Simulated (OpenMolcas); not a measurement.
# C2H7N (dimethylamine): revTPSS/6-31G(d) (spherical functions)

What is the energy change on altering one bond length of C2H7N (dimethylamine) at revTPSS/6-31G* (spherical functions)? 

Program for the calculation: OpenMolcas 26.06.

**What was measured.**

NIST CCCBDB quotes, for the gas: dipole moment 1.03 D.

How close the calculation comes is told below.

### 1 Starting point

C2H7N has 10 atoms, charge 0, and is taken as a singlet. As SMILES, `CNC`. The shape is that of a PBE0-D4/def2-TZVP optimisation.

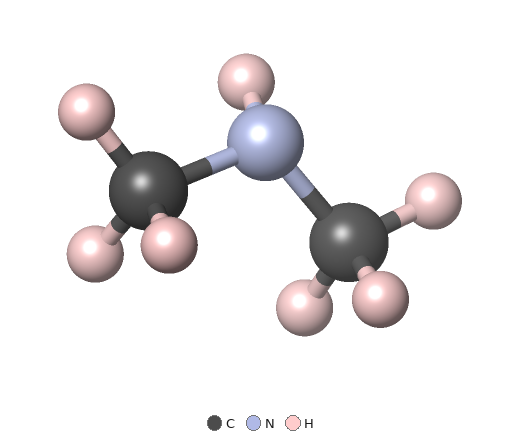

The structure, seen from a chosen angle (carbon dark grey, nitrogen light blue, hydrogen pink).

### 2 Energy and forces at revTPSS/6-31G(d) (spherical functions)

Contents of job.inp:

```
&GATEWAY
 BASLIB=$CurrDir
 COORD
 10
 angstrom
 C       -0.856700       0.407300      -0.748800
 N       -0.459900      -0.174400       0.512500
 C        0.945800      -0.503900       0.558500
 H       -1.910600       0.690500      -0.714000
 H       -0.740700      -0.334800      -1.544500
 H       -0.268400       1.295100      -1.038900
 H       -0.689100       0.456900       1.268600
 H        1.158300      -1.294800      -0.167100
 H        1.207400      -0.885700       1.547500
 H        1.613700       0.343700       0.326200
 BASIS=6-31Gs
 GROUP=NoSym

&SEWARD

&SCF
 KSDFT=2
 1.0 MGGA_X_REVTPSS
 1.0 MGGA_C_REVTPSS
 PRORBITALS=1 1

&ALASKA
```

The basis set 6-31G* is read from a file made from the Basis Set Exchange's data (not shown).

The run is started by

```sh
$ export MOLCAS_MEM=1860
$ pymolcas job.inp > job.log
```

Output:

```text
--- Start Module: gateway ---
[...]
--- Stop Module: gateway /rc=_RC_ALL_IS_WELL_ ---
[...]
      Basis functions           56
[...]
--- Start Module: scf ---
[...]
       Convergence after  11 Iterations
[...]
::    Total KS-DFT energy                            -135.1391474621
[...]
      Total spin, S                                     0.0000000000
[...]
      Total electronic charge=   26.000000
      Total            charge=   -0.000000
[...]
      Dipole Moment (debye):
      Origin of the operator (angstrom)=   -0.1109   -0.0739    0.1014
                   X=  3.4974E-01               Y=  8.7925E-01               Z=  1.3052E-01           Total=  9.5521E-01
      Quadrupole Moment (debye*angstrom):
[...]
--- Stop Module: scf /rc=_RC_ALL_IS_WELL_ ---
[...]
--- Start Module: alaska ---
[...]
 *              Molecular gradients               *
 **************************************************
  Irreducible representation: a
 ------------------------------------------------------------------------------------------
                              X                       Y                       Z
 ------------------------------------------------------------------------------------------
  C1                9.14766694839031E-04   -3.24658145157164E-03    5.09616390040701E-03
  N2                7.59266827101079E-03    1.27604997008901E-02   -1.57153505243812E-03
  C3               -6.11987915153467E-03    2.91672075019234E-04   -8.45363723998016E-05
  H4                4.59249591130240E-03   -1.20840673966671E-03   -9.75035907862909E-04
  H5               -1.07965358112528E-03    3.64903542821748E-03    2.80489021051311E-03
  H6               -2.81709526781215E-03   -4.88613718753417E-03    2.07516084394255E-03
  H7                1.55909620466121E-03   -7.63017277078371E-03   -7.46089297238539E-03
  H8               -8.99360772568247E-05    3.16453495056424E-03    3.55962288466527E-03
[...]
--- Stop Module: alaska /rc=_RC_ALL_IS_WELL_ ---
[...]
```

It took 11 s on 1 thread of Arm Neoverse V1, shared host; peak memory 0.39 GiB.

### 3 The distorted shape, same level

Contents of job.inp:

```
* C2H7N Kohn-Sham DFT

&gateway
 baslib=$CurrDir
 coord
 10
 angstrom
 C        0.724146      -0.017499      -0.801000
 N        1.120946      -0.599199       0.460300
 C        2.526646      -0.928699       0.506300
 H       -1.910600       0.690500      -0.714000
 H        0.840146      -0.759599      -1.596700
 H        1.312446       0.870301      -1.091100
 H        0.891746       0.032101       1.216400
 H        2.739146      -1.719599      -0.219300
 H        2.788246      -1.310499       1.495300
 H        3.194546      -0.081099       0.274000
 basis=6-31Gs
 group=NoSym

&seward

&scf
 ksdft=2
 1.0 MGGA_X_REVTPSS
 1.0 MGGA_C_REVTPSS
 prorbitals=1 1

&alaska
```

The basis set 6-31G* is read from a file made from the Basis Set Exchange's data (not shown).

The run is started by

```sh
$ export MOLCAS_MEM=1860
$ pymolcas job.inp > job.log
```

Output:

```text
--- Start Module: gateway ---
[...]
--- Stop Module: gateway /rc=_RC_ALL_IS_WELL_ ---
[...]
      Basis functions           56
[...]
--- Start Module: scf ---
[...]
       Convergence after  18 Iterations
[...]
::    Total KS-DFT energy                            -134.9486913890
[...]
      Total spin, S                                     0.0000000000
[...]
      Total electronic charge=   26.000000
      Total            charge=   -0.000000
[...]
      Dipole Moment (debye):
      Origin of the operator (angstrom)=    1.4346   -0.4892    0.0504
                   X=  3.3450E+00               Y= -4.5146E-02               Z=  6.9237E-01           Total=  3.4162E+00
      Quadrupole Moment (debye*angstrom):
[...]
--- Stop Module: scf /rc=_RC_ALL_IS_WELL_ ---
[...]
--- Start Module: alaska ---
[...]
 *              Molecular gradients               *
 **************************************************
  Irreducible representation: a
 ------------------------------------------------------------------------------------------
                              X                       Y                       Z
 ------------------------------------------------------------------------------------------
  C1               -1.81731303766686E-02    1.51700628294176E-02   -1.28453465181932E-02
  N2                3.35620374445074E-02   -1.22109750332000E-02    1.60454226615321E-02
  C3               -1.55862076291786E-02    1.01931053407101E-02    5.55262865498163E-03
  H4               -3.24133238382152E-02    8.25684127937737E-03    1.48905115851741E-03
  H5                1.10755796815721E-02    3.05489237875922E-03    1.65012079910065E-03
  H6                2.14884560772579E-02   -1.58432706198250E-02   -3.91071751327376E-03
  H7                4.63206145258299E-04   -9.80362898517972E-03   -6.76451217483853E-03
  H8               -7.40800682739184E-04    3.18232412113995E-03    3.09258603069029E-03
[...]
--- Stop Module: alaska /rc=_RC_ALL_IS_WELL_ ---
[...]
```

Run time: 14 s. Hardware: 1 thread of Arm Neoverse V1, shared host; peak memory 0.39 GiB.

### 4 Outcome

At revTPSS/6-31G* (spherical functions):

| quantity | value |
| --- | --- |
| first shape: total energy | -135.13915 Eh |
| first shape: dipole moment | 0.96 D |
| first shape: HOMO energy | -4.75 eV |
| first shape: LUMO energy | 2.21 eV |
| first shape: HOMO–LUMO gap | 6.96 eV |
| first shape: largest force on an atom | 0.768 eV/Å |
| distorted shape: total energy | -134.94869 Eh |
| distorted shape: dipole moment | 3.42 D |
| distorted shape: HOMO energy | -5.34 eV |
| distorted shape: LUMO energy | -3.86 eV |
| distorted shape: HOMO–LUMO gap | 1.48 eV |
| distorted shape: largest force on an atom | 2.013 eV/Å |
| energy change with the C1–H4 bond stretched from 1.092 to 2.730 Å | 5.183 eV |

What this shows: One bond (distorted shape) is far stretched, which a spin-restricted single reference describes badly; a broken-symmetry solution may lie lower. With the C1–H4 bond stretched from 1.092 to 2.730 Å the energy rises by 5.18 eV (120 kcal/mol). The first shape isn't relaxed at this level, so the change isn't measured from a minimum. A restricted reference can't describe the breaking bond well at this length. The largest force (first shape) is 0.77 eV/Å: the shape isn't a stationary point for this species at this level. The measured dipole moment is 1.03 D (NIST CCCBDB); the computed value is 0.07 D (7 %) too low. Mulliken charges (distorted shape) run from -0.50 on N2 to +0.33 on H7.
